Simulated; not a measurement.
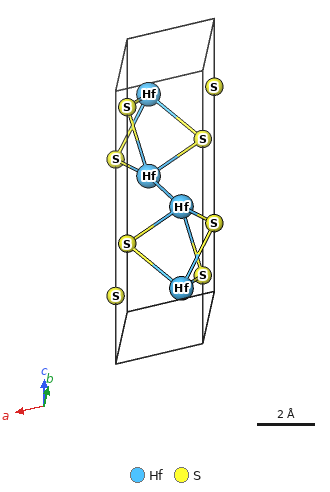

The input geometry (ball-and-stick view of the cell of the calculation, seen at an oblique angle). Near neighbours in the crystal (not all of them lie inside the picture): Hf has 3 Hf at 3.05 Å and 3 S at 2.62 Å; S has 6 Hf at 2.62 Å.

**Single-point calculation of Hf$_{2}$S (charge +0.2)**

The run: single-point calculation of Hf$_{2}$S (P6₃/mmc, 6 atoms in the cell, total charge +0.2). Method and program: DFT PBE, scalar-relativistic, plane waves, PAW, no spin polarisation.

The structure derives from a Materials Project entry.

### Input
```yaml
crystal:
  lattice:
    - [3.3742737662, 0.0, 0.0]
    - [-1.6871368831, 2.9222068008, 0.0]
    - [0.0, 0.0, 11.71740703]
  atoms:
    - { symbol: Hf, position: [0.66666667, 0.33333333, 0.89981164] }
    - { symbol: Hf, position: [0.33333333, 0.66666667, 0.39981164] }
    - { symbol: Hf, position: [0.66666667, 0.33333333, 0.60018836] }
    - { symbol: Hf, position: [0.33333333, 0.66666667, 0.10018836] }
    - { symbol: S, position: [0.0, 0.0, 0.75] }
    - { symbol: S, position: [0.0, 0.0, 0.25] }
total_charge: 0.2
basis:
  ecutwfc: 500
  fft_grid_basis: typed
kpoints:
  mp_grid: { grid: [9, 9, 2] }
hamiltonian:
  xc: pbe
  pseudopotentials: { kind: paw }
scf:
  occupations: { method: gaussian, width: 0.05 }
output:
  forces: true
  stress: true
  eigenvalues: true
  bader: true
  write_density: true
  volumetric_format: npy
```

Hardware: 2 threads of Arm Neoverse N1, 98 GiB of memory available, shared host.

Run as:
```bash
dft run input.yaml --threads 2 --pin off --max-ram 4096MiB --backend cpu --events-out ev --progress --plain --runs-dir out
```

### Output
```
Engine: dft, aarch64-unknown-linux-gnu
Pseudopotentials: kind: paw
Pseudopotential: Hf, paw, valence charge 26, recommended cutoff 420 eV (normal), Hf.paw
Pseudopotential: S, paw, valence charge 6, recommended cutoff 420 eV (normal), S.paw
Functional definition: PBE
  parameter kappa = 0.804
  parameter beta = 0.06672455060314922
  exchange = pbe_x(kappa = kappa, mu = beta*pi^2/3)
  correlation = pbe_c(beta = beta)
Crystal: 6 atoms, lattice volume = 115.537 Å³
Basis set: ecut = 500 eV, 2923 PW (Γ), exchange–correlation on 50×50×180 points (8 copies of the dense FFT grid, shifted against one another)
Bands: 70, of which v1, the nominal top of the filled ones, is band 58 counted from 1 (57 counted from 0)
Symmetry: 24 space group operations
Space group: P63/mmc (ITA 194), of the structure as read, at distance tolerance 4.9e-5 Å
k-points: 24 of 162
Non-local potential: Hf, projectors of the file, l = 0: 3, l = 1: 2, l = 2: 2, l = 3: 3
Non-local potential: S, projectors of the file, l = 0: 2, l = 1: 2, l = 2: 2
PAW form: soft (Blöchl's): semilocal exchange-correlation on the pseudo side does not see the compensation charge
PAW one-centre angular grid: Hf, 590 points (default); XC on 64 Gauss nodes
PAW one-centre angular grid: S, 110 points (default); XC on 64 Gauss nodes
Initial density: superposition of atomic densities (neutral atoms scaled as one to the charged cell's electrons: chi_scale 0, normalization atom), corrected by the library's trained network
Initial wavefunctions: pseudopotential atomic-orbital guess
Functional: x = pbe(κ = 0.804, μ = 0.2195149727645171), c = pbe(β = 0.06672455060314922)
SCF iter   1: F=—  HF=-64699.492243 eV  |F-HF|=—  |Δ(HF+E_count)|=         —  Δρ=1.10e-2  dr2=2.04e-1  ethr=1.77e-3  ⟨swp⟩=5.8  Hψ=5514  notcnv=0  defer=10
preconditioner: auto → Resta (q_TF=auto, 2.729 Å⁻¹)  ε∞=5.3  [insulator: Δε(μ)=0.154 eV  Ē_g=17.328 eV  σ=0.050 eV  W_gap=0.86  n_scr=52 (ndim 8)  ℏωp=35.9 eV  f_vac=0.000  D(μ)=0.14/eV (n_scr^D=0)  ε∞_Penn≈5.3]
SCF iter   2: F=—  HF=-64699.441856 eV  |F-HF|=—  |Δ(HF+E_count)|=   5.04e-2  Δρ=4.99e-3  dr2=4.65e-2  ethr=1.76e-4  ⟨swp⟩=3.0  Hψ=3455  notcnv=0  defer=174
SCF iter   3: F=—  HF=-64699.428914 eV  |F-HF|=—  |Δ(HF+E_count)|=   1.29e-2  Δρ=1.80e-3  dr2=5.12e-3  ethr=4.02e-5  ⟨swp⟩=2.0  Hψ=2580  notcnv=0  defer=174
SCF iter   4: F=—  HF=-64699.424812 eV  |F-HF|=—  |Δ(HF+E_count)|=   4.10e-3  Δρ=9.57e-4  dr2=8.53e-4  ethr=4.42e-6  ⟨swp⟩=2.0  Hψ=2892  notcnv=0  defer=102
automatic band count: iteration 4 solves 67 bands in place of 70: the levels show a gap, and the empty bands left out lie too high to hold charge; the band table lists the bands solved (type scf.n_extra_bands for more)
SCF iter   5: F=—  HF=-64699.425129 eV  |F-HF|=—  |Δ(HF+E_count)|=   3.17e-4  Δρ=1.48e-4  dr2=3.60e-5  ethr=7.37e-7  ⟨swp⟩=2.0  Hψ=2861  notcnv=0  defer=102
SCF iter   6: F=—  HF=-64699.425061 eV  |F-HF|=—  |Δ(HF+E_count)|=   6.78e-5  Δρ=5.84e-5  dr2=4.91e-6  ethr=3.11e-8  ⟨swp⟩=2.0  Hψ=2508  notcnv=0  defer=102
SCF iter   7: F=—  HF=-64699.425064 eV  |F-HF|=—  |Δ(HF+E_count)|=   3.04e-6  Δρ=1.75e-5  dr2=3.71e-7  ethr=4.24e-9  ⟨swp⟩=2.0  Hψ=2885  notcnv=0  defer=102
SCF iter   8: F=-64699.425064 eV  HF=-64699.425064 eV  |F-HF|=4.38e-9  |Δ(HF+E_count)|=   8.82e-8  Δρ=3.11e-6  dr2=9.88e-9  ethr=8.64e-11  ⟨swp⟩=8.9  Hψ=6834  notcnv=0
SCF 1 converged in 8 iterations: F = -64699.425064 eV  dr2 = 9.88e-9
  greatest PAW one-centre occupation: 0.998 electrons in one spin orbital (limit 2), on the Hf atom at site 3 (counted from 0), in its partial waves of l = 0
SCF converged after 8 iterations
Free energy (F): -64699.425064 eV
Harris-Foulkes:  -64699.425064 eV  (|F-HF|=4.38e-9)
Internal energy: -64699.424873 eV  (E = F + TS)
E sigma→0 (E₀):  -64699.424969 eV
Entropy (-TS):   -0.000191 eV (-0.032 meV/atom)
Fermi energy:    18.376881 eV
--- Per-component energies (eV) ---
  E_band       = 73.249431
  E_kinetic    = 1907.679024
  E_local      = -22257.780193  (includes V_loc(G=0)·N_el)
  E_nonlocal   = -4920.904984
  E_hartree    = 10450.689540
  E_xc         = -1394.793207
  E_vxc        = -1240.518467  (∫ρ·V_xc dr)
  E_paw        = -28910.094659  (= ΣΔE_a)
  E_vpaw       = 5683.389250  (= ΣTr[D̂ρ^β])
  E_aug_tail   = -0.000002  (compensation charges beyond the density's cutoff)
  E_ewald      = -19574.220391
  E_smearing   = -0.000191  (= −TS)
  E_closure    = -0.000000  (closes the sum)
  E_deformation_potential = 5.022778  (in the stress; not in F)
  Σ components = -64699.425064   (vs F -64699.425064, Δ=0.00e0)
--- Forces (eV/Å), atoms counted from 1 ---
  atom   1  Hf     0.00000000     0.00000000     0.02596712
  atom   2  Hf     0.00000000     0.00000000     0.02596712
  atom   3  Hf    -0.00000000     0.00000000    -0.02596712
  atom   4  Hf     0.00000000     0.00000000    -0.02596712
  atom   5  S      0.00000000     0.00000000     0.00000000
  atom   6  S      0.00000000     0.00000000     0.00000000
  max |Σ_I F_I| component: 4.39e-17 eV/Å
--- Stress (GPa, compression-positive) ---
        3.314369       0.000000      -0.000000
        0.000000       3.314369       0.000000
       -0.000000       0.000000       4.387780
  P = ⅓ Tr σ = 3.6722 GPa (36.722 kbar)
--- Band table (eV; the first three rows and the last of 24) ---
  k-point 0: bands = ["-43.7685", "-43.7655", "-43.7209", "-43.7180", "-12.8128", "-12.6974", "-12.3564", "-12.2838", "-12.2838", "-12.2746", "-12.2746", "-12.2300", "-12.1819", "-12.1819", "-12.1726", "-12.1726", "3.0582", "3.1775", "6.2492", "6.2507", "6.2507", "6.2597", "6.2623", "6.2623", "6.2628", "6.2628", "6.2681", "6.2681", "6.2732", "6.2767", "6.2855", "6.2923", "6.2950", "6.2950", "6.2959", "6.2959", "6.2961", "6.2997", "6.3014", "6.3014", "6.3083", "6.3083", "6.3347", "6.3348", "6.3386", "6.3387", "10.6122", "11.5509", "13.9198", "15.0232", "15.0232", "15.2143", "15.2143", "15.4537", "16.9166", "18.3354", "18.4840", "18.9259", "18.9259", "19.0232", "19.0232", "19.2916", "19.2916", "20.3913", "20.3913", "21.0738", "21.2735"]
  k-point 1: bands = ["-43.7670", "-43.7670", "-43.7194", "-43.7194", "-12.7629", "-12.7629", "-12.2855", "-12.2855", "-12.2794", "-12.2794", "-12.2794", "-12.2794", "-12.1770", "-12.1770", "-12.1770", "-12.1770", "3.1170", "3.1170", "6.2532", "6.2532", "6.2554", "6.2554", "6.2554", "6.2554", "6.2657", "6.2657", "6.2657", "6.2657", "6.2762", "6.2762", "6.2869", "6.2869", "6.2980", "6.2980", "6.2980", "6.2980", "6.2998", "6.2998", "6.3032", "6.3032", "6.3032", "6.3032", "6.3348", "6.3348", "6.3386", "6.3386", "11.0066", "11.0066", "14.7265", "14.7265", "15.1149", "15.1149", "15.1149", "15.1149", "17.3242", "17.3242", "18.8685", "18.8685", "18.8685", "18.8685", "19.8978", "19.8978", "20.0717", "20.0717", "20.0717", "20.0717", "21.0763"]
  k-point 2: bands = ["-43.7652", "-43.7622", "-43.7202", "-43.7172", "-12.7957", "-12.6846", "-12.4096", "-12.3458", "-12.2977", "-12.2883", "-12.2759", "-12.2223", "-12.2138", "-12.2007", "-12.1877", "-12.1781", "3.1795", "3.2759", "6.2512", "6.2514", "6.2528", "6.2615", "6.2619", "6.2630", "6.2634", "6.2661", "6.2669", "6.2707", "6.2762", "6.2805", "6.2895", "6.2899", "6.2933", "6.2942", "6.2944", "6.2962", "6.2995", "6.3000", "6.3007", "6.3054", "6.3061", "6.3078", "6.3308", "6.3310", "6.3340", "6.3343", "10.8757", "11.7160", "13.7925", "14.4657", "14.8862", "14.9228", "15.1187", "15.7123", "16.5874", "17.6957", "18.6434", "18.7368", "18.9259", "19.1028", "19.2636", "19.3153", "19.7333", "20.3841", "20.7764", "20.8753", "21.1328"]
  k-point 23: bands = ["-43.7250", "-43.7250", "-43.7222", "-43.7222", "-12.6421", "-12.6421", "-12.6040", "-12.6040", "-12.5778", "-12.5778", "-12.3836", "-12.3836", "-12.3150", "-12.3150", "-12.2721", "-12.2721", "4.3231", "4.3231", "6.2615", "6.2615", "6.2702", "6.2702", "6.2717", "6.2717", "6.2724", "6.2724", "6.2794", "6.2794", "6.2820", "6.2820", "6.2867", "6.2867", "6.2892", "6.2892", "6.2939", "6.2939", "6.3013", "6.3013", "6.3034", "6.3034", "6.3235", "6.3235", "6.3236", "6.3236", "6.3497", "6.3497", "12.0270", "12.0270", "12.1966", "12.1966", "12.9004", "12.9004", "16.7807", "16.7807", "17.2201", "17.2201", "17.6889", "17.6889", "18.6819", "18.6819", "20.6864", "20.6864", "21.2527", "21.2527", "21.7526", "21.7526", "22.4353"]
--- Bader charges: 6 sites ---
  site symbol  charge [e]  shift [e]
     0     Hf      0.7243     0.0003
     1     Hf      0.7242     0.0003
     2     Hf      0.7242     0.0003
     3     Hf      0.7242     0.0003
     4      S     -1.3484     0.0006
     5      S     -1.3484     0.0006
  estimated error of the sums over rays = 4.9e-4 e
```

### Summary

- outcome: converged
- space group (tolerance 0.01 Å): P6₃/mmc (194)
- electrons treated: 115.800
- free energy: −64699.4251 eV
- Fermi energy: 18.377 eV
- gap on the k-point mesh: none (metallic)
- pressure: 3.67 GPa
- largest force (length of the vector): 0.026 eV/Å
- wall time: 47 s (CPU time 92 s)
- peak memory: 0.54 GiB

Spin–orbit coupling is left out, which matters for Hf.
